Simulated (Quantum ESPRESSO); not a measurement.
# Phonon dispersion of CsH

CsH in the cubic space group Fm3̄m; a = 6.094 Å. Frequencies computed with LDA in Quantum ESPRESSO from force constants that density-functional perturbation theory gave on 3 × 3 × 3 wavevectors (a plane-wave cutoff of 1007 eV and 6 × 6 × 6 k-points), at the computed lattice constants. Acoustic and optical branches have colours of their own. The density of states is smoothed a little.

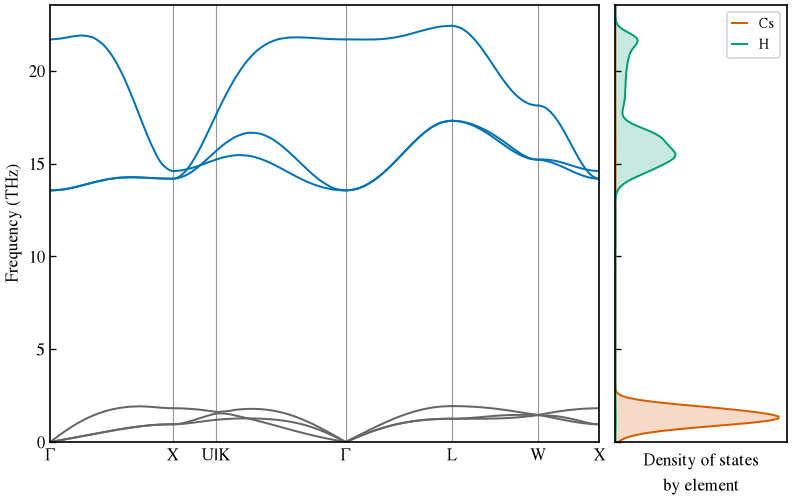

**How many atoms does the primitive cell hold, judging by the number of branches?** Two: there are 6 branches, three for each atom.

**What is the highest frequency on the path, in THz and in cm⁻¹?** 22.42 THz, which is 748 cm⁻¹.

**What do the slopes of the acoustic branches at Γ tell?** The slopes of the acoustic branches next to Γ give speeds of sound towards X of 0.7 km/s for the two transverse waves and 3.0 km/s for the longitudinal one.

**Which of the acoustic branches coincide along a line from Γ?** Along Γ–X, for example, the two lowest branches coincide: they are the transverse acoustic pair, which reaches 0.95 THz at X.

Under the gap Cs carries nearly 100 % of the kinetic energy, over it H carries nearly 100 %.

Measured cost of this study's runs, whether or not they are used above (LDA, CsH, 2 atoms, k-mesh 6×6×6, cutoff 74 Ry), on shared hosts:

| program | run | q-mesh | hardware | wall time |
| --- | --- | --- | --- | --- |
| Quantum ESPRESSO's pw.x | SCF | – | 2 MPI ranks of Intel Xeon Platinum 8559C (Emerald Rapids) | 7.5 s |
| Quantum ESPRESSO's ph.x | phonons by linear response | 3×3×3 | 2 MPI ranks of Intel Xeon Platinum 8559C (Emerald Rapids) | 10 min |
| Quantum ESPRESSO's matdyn.x | phonon dispersion | 3×3×3 | 1 thread of Intel Xeon Platinum 8559C (Emerald Rapids) | 0.77 s |

Each time is that of one step. Some steps read the files of earlier runs, which need not all be listed here.

[This study's Quantum ESPRESSO runs used version 7.5.]
